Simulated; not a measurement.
**Run report: Sn₁₆O₃₁F, single-point calculation (part 1 of 2)**

The run: single-point calculation of Sn₁₆O₃₁F (defect cell, 48 atoms in the cell). Method and program: DFT, PBE, plane waves, PAW, spin-polarised.

The structure derives from a Materials Project entry.

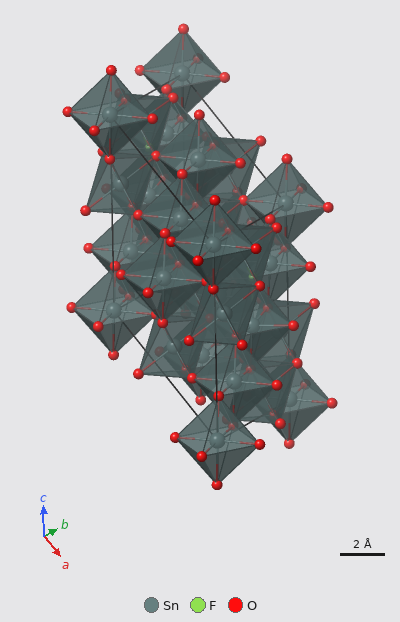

*The input geometry (polyhedral view of the cell of the calculation, seen slightly off an axis; polyhedra are completed across the faces of the cell).*

**The input**
```yaml
crystal:
  lattice:
    - [-4.8271903452, -4.8271903452, 6.4763045089]
    - [-4.8271903452, 4.8271903452, -6.4763045089]
    - [4.8271903452, -4.8271903452, -6.4763045089]
  atoms:
    - { symbol: Sn, position: [0.0, 0.3648824633, 0.8851175367], spin: 0.5 }
    - { symbol: Sn, position: [0.0, 0.1293262308, 0.6239670729], spin: -0.5 }
    - { symbol: Sn, position: [0.0, 0.8747325352, 0.3752674648], spin: 2.0 }
    - { symbol: Sn, position: [0.0, 0.6260329271, 0.1206737692], spin: 1.0 }
    - { symbol: Sn, position: [0.5000434183, 0.3746064668, 0.3754369515], spin: 2.0 }
    - { symbol: Sn, position: [0.5, 0.1243857456, 0.1256142544], spin: 2.0 }
    - { symbol: Sn, position: [0.4999565817, 0.8745630485, 0.8753935332], spin: -0.5 }
    - { symbol: Sn, position: [0.5, 0.6243857456, 0.6256142544], spin: -0.5 }
    - { symbol: Sn, position: [1.0, 0.2460797368, 0.252796188], spin: -1.0 }
    - { symbol: Sn, position: [1.0, -0.002796188, 1.0039202632], spin: 0.5 }
    - { symbol: Sn, position: [0.0, 0.7654949062, 0.7465258283], spin: -2.0 }
    - { symbol: Sn, position: [0.0, 0.5034741717, 0.4845050938], spin: 0.5 }
    - { symbol: Sn, position: [0.4990465376, 0.2491932905, 0.749584858], spin: -1.0 }
    - { symbol: Sn, position: [0.4990465376, -0.0005383204, 0.499853247], spin: -4.0 }
    - { symbol: Sn, position: [0.5009534624, 0.750146753, 0.2505383204], spin: 2.0 }
    - { symbol: Sn, position: [0.5009534624, 0.500415142, 1.0008067095], spin: 2.0 }
    - { symbol: F, position: [0.0, 0.5275117141, 0.7224882859], spin: -1.0 }
    - { symbol: O, position: [0.0, 0.2819526763, 0.4720152617], spin: -4.0 }
    - { symbol: O, position: [0.0, 0.0259955868, 0.2240044132], spin: 1.0 }
    - { symbol: O, position: [0.0, 0.7779847383, 0.9680473237], spin: 1.0 }
    - { symbol: O, position: [0.5000773061, 0.5275748695, 0.2225024366], spin: -0.5 }
    - { symbol: O, position: [0.5, 0.2775501095, 0.9724498905], spin: 1.0 }
    - { symbol: O, position: [0.4999226939, 0.0274975634, 0.7224251305], spin: 2.0 }
    - { symbol: O, position: [0.5, 0.7775501095, 0.4724498905], spin: -0.5 }
    - { symbol: O, position: [0.0, 0.2168925208, 0.0331074792], spin: 0.5 }
    - { symbol: O, position: [0.0, 0.9809631828, 0.7809023591], spin: 0.5 }
    - { symbol: O, position: [0.0, 0.7202118646, 0.5297881354], spin: -0.5 }
    - { symbol: O, position: [0.0, 0.4690976409, 0.2690368172], spin: -4.0 }
    - { symbol: O, position: [0.4978568403, 0.2206752297, 0.5271816107], spin: 0.5 }
    - { symbol: O, position: [0.5, 0.971484345, 0.278515655], spin: -0.5 }
    - { symbol: O, position: [0.5021431597, 0.7228183893, 0.0293247703], spin: -0.5 }
    - { symbol: O, position: [0.5, 0.471484345, 0.778515655], spin: 2.0 }
    - { symbol: O, position: [0.1930512444, 0.5968507588, 0.0913522412], spin: -2.0 }
    - { symbol: O, position: [0.1930512444, 0.3516990032, 0.8462004856], spin: -4.0 }
    - { symbol: O, position: [0.1924331141, 0.0957425542, 0.5983561977], spin: 4.0 }
    - { symbol: O, position: [0.1924331141, 0.8440769164, 0.3466905599], spin: -0.5 }
    - { symbol: O, position: [0.6977652054, 0.5972819587, 0.5991896953], spin: 1.0 }
    - { symbol: O, position: [0.6977652054, 0.3485755101, 0.3504832466], spin: 0.5 }
    - { symbol: O, position: [0.6933187847, 0.0958319293, 0.0976238368], spin: 1.0 }
    - { symbol: O, position: [0.6933187847, 0.845694948, 0.8474868554], spin: 2.0 }
    - { symbol: O, position: [0.8069487556, 0.4037995144, 0.8983009968], spin: 4.0 }
    - { symbol: O, position: [0.8069487556, 0.1586477588, 0.6531492412], spin: 2.0 }
    - { symbol: O, position: [0.8075668859, 0.9033094401, 0.4059230836], spin: 4.0 }
    - { symbol: O, position: [0.8075668859, 0.6516438023, 0.1542574458], spin: -1.0 }
    - { symbol: O, position: [0.3066812153, 0.4025131446, 0.404305052], spin: -1.0 }
    - { symbol: O, position: [0.3066812153, 0.1523761632, 0.1541680707], spin: 4.0 }
    - { symbol: O, position: [0.3022347946, 0.8995167534, 0.9014244899], spin: -2.0 }
    - { symbol: O, position: [0.3022347946, 0.6508103047, 0.6527180413], spin: -0.5 }
  host:
    lattice:
      - [4.8271903452, 0.0, 0.0]
      - [0.0, 4.8271903452, 0.0]
      - [0.0, 0.0, 3.2381522545]
    atoms:
      - { symbol: Sn, position: [0.5, 0.5, 0.5] }
      - { symbol: Sn, position: [0.0, 0.0, 0.0] }
      - { symbol: O, position: [0.1934234766, 0.8065765234, 0.5] }
      - { symbol: O, position: [0.8065765234, 0.1934234766, 0.5] }
      - { symbol: O, position: [0.3065765234, 0.3065765234, 0.0] }
      - { symbol: O, position: [0.6934234766, 0.6934234766, 0.0] }
basis:
  ecutwfc: 420
  xc_grid: 2
kpoints:
  mp_grid: { grid: [2, 2, 2], shift: [0.5, 0.5, 0.5] }
hamiltonian:
  xc: pbe
scf:
  occupations: { method: gaussian, width: 0.01 }
output:
  forces: true
  eigenvalues: true
magnetization:
  spin_polarized: true
```

Run on 4 threads of Arm Neoverse N1, 24 GiB of memory available, shared host.

Launched with:
```bash
dft run input.yaml --threads 4 --pin off --max-ram 6144MiB --backend cpu --events-out ev --progress --plain --runs-dir out
```

**The program's output**
```
Engine: dft, aarch64-unknown-linux-gnu
Pseudopotentials: kind: paw
Pseudopotential: Sn, paw, valence charge 14, recommended cutoff 420 eV (normal), Sn.paw
Pseudopotential: F, paw, valence charge 7, recommended cutoff 420 eV (normal), F.paw
Pseudopotential: O, paw, valence charge 6, recommended cutoff 420 eV (normal), O.paw
Functional definition: PBE
  parameter kappa = 0.804
  parameter beta = 0.06672455060314922
  exchange = pbe_x(kappa = kappa, mu = beta*pi^2/3)
  correlation = pbe_c(beta = beta)
Crystal: 48 atoms, lattice volume = 603.637 Å³
Basis set: ecut = 420 eV, 11809 PW (Γ), exchange–correlation on 128×128×128 points (8 copies of the dense FFT grid, shifted against one another)
Bands: 296, of which v1, the nominal top of the filled ones, is band 209 counted from 1 (208 counted from 0)
Symmetry: 1 space group operations
Space group: P1 (ITA 1), of the structure as read, at distance tolerance 8.5e-5 Å
Magnetic group: BNS 1.1 (UNI 1), of the structure as read, at distance tolerance 8.5e-5 Å
k-points: 4 of 8 (time reversal used)
Non-local potential: Sn, projectors of the file, l = 0: 2, l = 1: 2, l = 2: 2, l = 3: 2
Non-local potential: F, projectors of the file, l = 0: 2, l = 1: 2, l = 2: 1
Non-local potential: O, projectors of the file, l = 0: 2, l = 1: 2, l = 2: 1
PAW form: soft (Blöchl's): semilocal exchange-correlation on the pseudo side does not see the compensation charge
PAW one-centre angular grid: Sn, 590 points (default); XC on 64 Gauss nodes
PAW one-centre angular grid: F, 110 points (default); XC on 64 Gauss nodes
PAW one-centre angular grid: O, 110 points (default); XC on 64 Gauss nodes
Initial density: superposition of atomic densities (chi_scale 0.1, normalization cell, long waves kept (reshape's long-wave potential 0.33 eV rms))
Starting moments: Σ|m| = 75.5 μB on 48 of 48 sites
Initial wavefunctions: pseudopotential atomic-orbital guess
Functional: x = pbe(κ = 0.804, μ = 0.2195149727645171), c = pbe(β = 0.06672455060314922)
SCF iter   1: F=—  HF=-114747.148800 eV  |F-HF|=—  |Δ(HF+E_count)|=         —  Δρ=1.59e-1 (↑1.52e-1 ↓1.59e-1)  dr2=9.87e1  dr2_m=1.14e2  M=-0.500 μB ∫|m|=12.610 μB  β_m=0.30  ethr=3.10e-3  ⟨swp⟩=5.1  Hψ=8934  notcnv=0  defer=348
preconditioner: auto → Resta (q_TF=auto, 2.565 Å⁻¹)  ε∞=3.0  [insulator: Δε(μ)=0.172 eV  Ē_g=21.851 eV  σ=0.010 eV  W_gap=1.00  n_scr=168 (ndim 8)  ℏωp=30.9 eV  f_vac=0.000  D(μ)=0.00/eV (n_scr^D=0)  ε∞_Penn≈3.0]
spin=Collinear: Resta preconditioning applied to the charge; magnetization (m = ρ↑ − ρ↓) channel mixes plain (no charge-response kernel on spin).
SCF iter   2: F=—  HF=-114759.934363 eV  |F-HF|=—  |Δ(HF+E_count)|=    1.28e1  Δρ=1.13e-1 (↑1.13e-1 ↓1.12e-1)  dr2=1.30e1  dr2_m=6.50e1  M=0.500 μB ∫|m|=9.146 μB  β_m=0.30  ethr=3.10e-3  ⟨swp⟩=3.6  Hψ=5053  notcnv=0  defer=612
SCF iter   3: F=—  HF=-114770.780670 eV  |F-HF|=—  |Δ(HF+E_count)|=    1.08e1  Δρ=8.36e-2 (↑8.29e-2 ↓8.36e-2)  dr2=5.66e0  dr2_m=3.62e1  M=0.500 μB ∫|m|=7.172 μB  β_m=0.30  ethr=3.10e-3  ⟨swp⟩=2.0  Hψ=4484  notcnv=0  defer=612
SCF iter   4: F=—  HF=-114776.618048 eV  |F-HF|=—  |Δ(HF+E_count)|=    5.84e0  Δρ=6.08e-2 (↑6.08e-2 ↓6.08e-2)  dr2=8.57e-1  dr2_m=2.01e1  M=0.500 μB ∫|m|=5.707 μB  β_m=0.30  ethr=1.36e-3  ⟨swp⟩=2.0  Hψ=4363  notcnv=0  defer=612
SCF iter   5: F=—  HF=-114780.062261 eV  |F-HF|=—  |Δ(HF+E_count)|=    3.44e0  Δρ=4.57e-2 (↑4.55e-2 ↓4.57e-2)  dr2=1.63e-1  dr2_m=1.14e1  M=0.500 μB ∫|m|=4.497 μB  β_m=0.30  ethr=2.06e-4  ⟨swp⟩=2.9  Hψ=3689  notcnv=0  defer=612
SCF iter   6: F=—  HF=-114782.099426 eV  |F-HF|=—  |Δ(HF+E_count)|=    2.04e0  Δρ=3.43e-2 (↑3.43e-2 ↓3.43e-2)  dr2=4.11e-2  dr2_m=6.49e0  M=0.500 μB ∫|m|=3.565 μB  β_m=0.30  ethr=3.91e-5  ⟨swp⟩=3.1  Hψ=4421  notcnv=0  defer=612
SCF iter   7: F=—  HF=-114783.242056 eV  |F-HF|=—  |Δ(HF+E_count)|=    1.14e0  Δρ=2.60e-2 (↑2.60e-2 ↓2.60e-2)  dr2=5.10e-3  dr2_m=3.73e0  M=0.500 μB ∫|m|=2.846 μB  β_m=0.30  ethr=9.86e-6  ⟨swp⟩=3.2  Hψ=4183  notcnv=0  defer=612
Mixer restart at iter 7: flushing history
spin-set hold released at iteration 7 (site moments contracting): the magnetisation degrees of freedom join the quasi-Newton model from the next iteration; the mixer history was flushed
SCF iter   8: F=—  HF=-114783.886987 eV  |F-HF|=—  |Δ(HF+E_count)|=   6.45e-1  Δρ=1.98e-2 (↑1.98e-2 ↓1.98e-2)  dr2=3.19e-3  dr2_m=2.17e0  M=0.499 μB ∫|m|=2.278 μB  β_m=0.65  ethr=1.22e-6  ⟨swp⟩=3.1  Hψ=4422  notcnv=0  defer=612
SCF iter   9: F=—  HF=-114784.799859 eV  |F-HF|=—  |Δ(HF+E_count)|=   9.13e-1  Δρ=1.87e-3 (↑1.87e-3 ↓1.61e-3)  dr2=2.25e-2  dr2_m=1.06e-2  M=0.420 μB ∫|m|=0.519 μB  β_m=0.71  ethr=7.65e-7  ⟨swp⟩=4.0  Hψ=6066  notcnv=0  defer=612
SCF iter  10: F=—  HF=-114784.804542 eV  |F-HF|=—  |Δ(HF+E_count)|=   4.68e-3  Δρ=1.07e-3 (↑9.07e-4 ↓1.07e-3)  dr2=1.16e-2  dr2_m=2.25e-3  M=0.407 μB ∫|m|=0.456 μB  β_m=0.68  ethr=7.65e-7  ⟨swp⟩=2.6  Hψ=4408  notcnv=0  defer=612
SCF iter  11: F=—  HF=-114784.803777 eV  |F-HF|=—  |Δ(HF+E_count)|=   7.65e-4  Δρ=3.41e-4 (↑2.97e-4 ↓3.41e-4)  dr2=6.41e-4  dr2_m=3.76e-4  M=0.393 μB ∫|m|=0.428 μB  β_m=0.84  ethr=7.65e-7  ⟨swp⟩=2.0  Hψ=2937  notcnv=0  defer=612
SCF iter  12: F=—  HF=-114784.804086 eV  |F-HF|=—  |Δ(HF+E_count)|=   3.09e-4  Δρ=2.00e-4 (↑2.00e-4 ↓1.96e-4)  dr2=6.40e-4  dr2_m=2.19e-5  M=0.382 μB ∫|m|=0.413 μB  β_m=0.64  ethr=1.54e-7  ⟨swp⟩=3.0  Hψ=3617  notcnv=0  defer=612
SCF iter  13: F=—  HF=-114784.803945 eV  |F-HF|=—  |Δ(HF+E_count)|=   1.41e-4  Δρ=3.05e-5 (↑3.05e-5 ↓1.69e-5)  dr2=5.25e-6  dr2_m=1.62e-6  M=0.378 μB ∫|m|=0.409 μB  β_m=0.64  ethr=1.53e-7  ⟨swp⟩=2.0  Hψ=3543  notcnv=0  defer=612
SCF iter  14: F=—  HF=-114784.805045 eV  |F-HF|=—  |Δ(HF+E_count)|=   1.10e-3  Δρ=1.35e-5 (↑1.25e-5 ↓1.35e-5)  dr2=1.90e-7  dr2_m=8.91e-7  M=0.376 μB ∫|m|=0.406 μB  β_m=0.82  ethr=1.26e-9  ⟨swp⟩=2.9  Hψ=3473  notcnv=0  defer=612
SCF iter  15: F=—  HF=-114784.805046 eV  |F-HF|=—  |Δ(HF+E_count)|=   1.35e-6  Δρ=6.81e-6 (↑6.81e-6 ↓6.58e-6)  dr2=2.77e-7  dr2_m=1.70e-7  M=0.369 μB ∫|m|=0.399 μB  β_m=0.91  ethr=2.40e-11  ⟨swp⟩=12.6  Hψ=14917  notcnv=0
SCF iter  16: F=—  HF=-114784.805047 eV  |F-HF|=—  |Δ(HF+E_count)|=   3.08e-7  Δρ=6.08e-6 (↑6.08e-6 ↓5.13e-6)  dr2=5.23e-7  dr2_m=3.27e-8  M=0.366 μB ∫|m|=0.395 μB  β_m=0.76  ethr=4.57e-11  ⟨swp⟩=3.0  Hψ=3666  notcnv=0
SCF iter  17: F=—  HF=-114784.805047 eV  |F-HF|=—  |Δ(HF+E_count)|=   8.05e-8  Δρ=1.68e-6 (↑1.58e-6 ↓1.68e-6)  dr2=1.27e-8  dr2_m=1.11e-8  M=0.364 μB ∫|m|=0.394 μB  β_m=0.88  ethr=2.40e-11  ⟨swp⟩=2.5  Hψ=6499  notcnv=0
SCF iter  18: F=—  HF=-114784.805047 eV  |F-HF|=—  |Δ(HF+E_count)|=   1.62e-8  Δρ=1.09e-6 (↑8.08e-7 ↓1.09e-6)  dr2=1.49e-8  dr2_m=5.71e-10  M=0.364 μB ∫|m|=0.393 μB  β_m=0.72  ethr=3.06e-12  ⟨swp⟩=3.0  Hψ=4900  notcnv=0
SCF iter  19: F=-114784.805047 eV  HF=-114784.805047 eV  |F-HF|=1.66e-9  |Δ(HF+E_count)|=   2.88e-9  Δρ=4.64e-7 (↑4.64e-7 ↓3.31e-7)  dr2=2.28e-9  dr2_m=2.80e-10  M=0.364 μB ∫|m|=0.393 μB  ethr=3.06e-12  ⟨swp⟩=3.0  Hψ=4508  notcnv=0
SCF 1 converged in 19 iterations: F = -114784.805047 eV  dr2 = 2.28e-9
  greatest PAW one-centre occupation: 0.996 electrons in one spin orbital (limit 2), on the Sn atom at site 8 (counted from 0), in its partial waves of l = 2
```

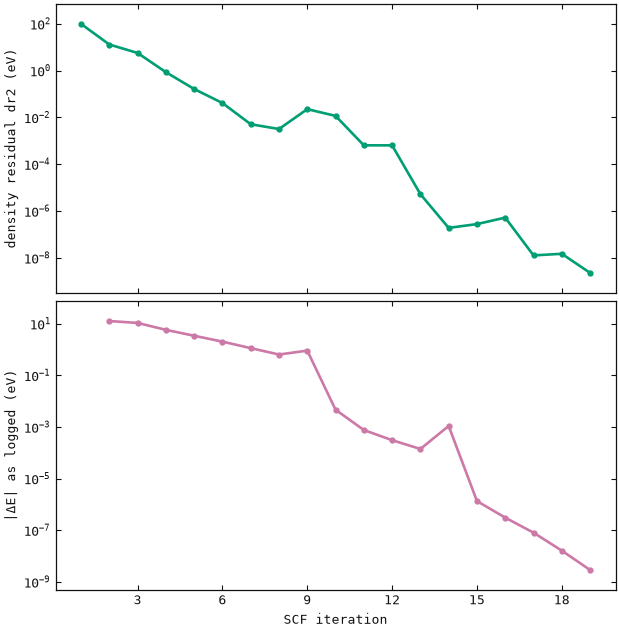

*Convergence of the self-consistent field: density residual dr2 and size of the energy change against the SCF iteration.*

The residual comes down, with one marked jump up, by a factor of about 7, at step 9.

```
SCF converged after 19 iterations
Magnetization: 0.3635 μB (208.6818 up, 208.3182 down)
Absolute magnetization: 0.3689 μB (∫|ρ↑−ρ↓|, with the PAW one-centre terms)
Spin contamination: 0.0000 ħ² per cell (⟨S²⟩ above its minimum at these occupations)
Per-site moments (μB) at R_I (Å): [(0.003796108880470824, 0.8334807465002185), (0.003686367297927081, 0.8576956951463964), (0.003774745636029167, 0.851914927701719), (0.0036864457137920463, 0.8576956951463968), (0.003658271289830731, 0.8608067823651321), (0.0038989740898651044, 0.8611421246617276), (0.0036582509808783113, 0.8608067823651322), (0.0038989428100779, 0.8611421246617278), (0.0034930819463196506, 0.8543001087098661), (0.0034929573624404076, 0.8543001087098664), (0.004664353514514998, 0.8399699803533138), (0.004664522112286392, 0.8399699803533134), (0.0035685033312787594, 0.8620897831945062), (0.0035685161773427307, 0.8620897836363806), (0.0035686842636759876, 0.8620897836363806), (0.0035686641220110185, 0.8620897831945061), (0.0026274176856532173, 0.9159294683796175), (0.0053189006349383654, 0.854969937064374), (0.004829880231376266, 0.851914927701719), (0.005320415302121093, 0.8549699370643734), (0.005085923219936943, 0.8614240582001644), (0.005255021527896886, 0.8626231364378233), (0.00508715269663925, 0.8614240582001642), (0.005254326540307537, 0.8626231364378231), (0.004460583732197258, 0.8334807465002185), (0.0048984479388407744, 0.8399699803533138), (0.005809695164266124, 0.8503453168134573), (0.004895881115203712, 0.8399699803533134), (0.0051350848386439284, 0.8608067823651321), (0.005483880036265193, 0.8611421246617276), (0.005133254654340025, 0.8608067823651322), (0.005484232189118547, 0.8611421246617278), (0.005173058711156439, 0.8542274694508672), (0.005173046612809317, 0.8542274694508671), (0.005307348296356417, 0.8634629728210074), (0.005306191508593169, 0.8634629728214493), (0.0053816898158392315, 0.8538637655714998), (0.005381740037428925, 0.8538637655409831), (0.005379742071464852, 0.8613474881261496), (0.005380941321284355, 0.8613474883326574), (0.005173753347508797, 0.8542274694508671), (0.005173283558892031, 0.8542274694508677), (0.005307832649825953, 0.863462972821449), (0.005307047418366616, 0.8634629728210074), (0.005379858951534083, 0.8613474883326576), (0.005380527778165113, 0.8613474881261496), (0.005381787986914502, 0.8538637655409828), (0.005381022762527498, 0.8538637655714997)]
Free energy (F): -114784.805047 eV
Harris-Foulkes:  -114784.805047 eV  (|F-HF|=1.66e-9)
Internal energy: -114784.803500 eV  (E = F + TS)
E sigma→0 (E₀):  -114784.804273 eV
Entropy (-TS):   -0.001547 eV (-0.032 meV/atom)
Fermi energy:    10.691111 eV
--- Per-component energies (eV) ---
  E_band       = -1246.477680
  E_kinetic    = 8663.426514
  E_local      = -23911.882340  (includes V_loc(G=0)·N_el)
  E_nonlocal   = 1093.837276
  E_hartree    = 12273.627377
  E_xc         = -8439.020290
  E_vxc        = -4509.689644  (∫ρ·V_xc dr)
  E_paw        = -71459.660036  (= ΣΔE_a)
  E_vpaw       = -7129.503780  (= ΣTr[D̂ρ^β])
  E_aug_tail   = 0.078281  (compensation charges beyond the density's cutoff)
  E_ewald      = -33005.210283
  E_smearing   = -0.001547  (= −TS)
  E_closure    = -0.000000  (closes the sum)
  Σ components = -114784.805047   (vs F -114784.805047, Δ=0.00e0)
```
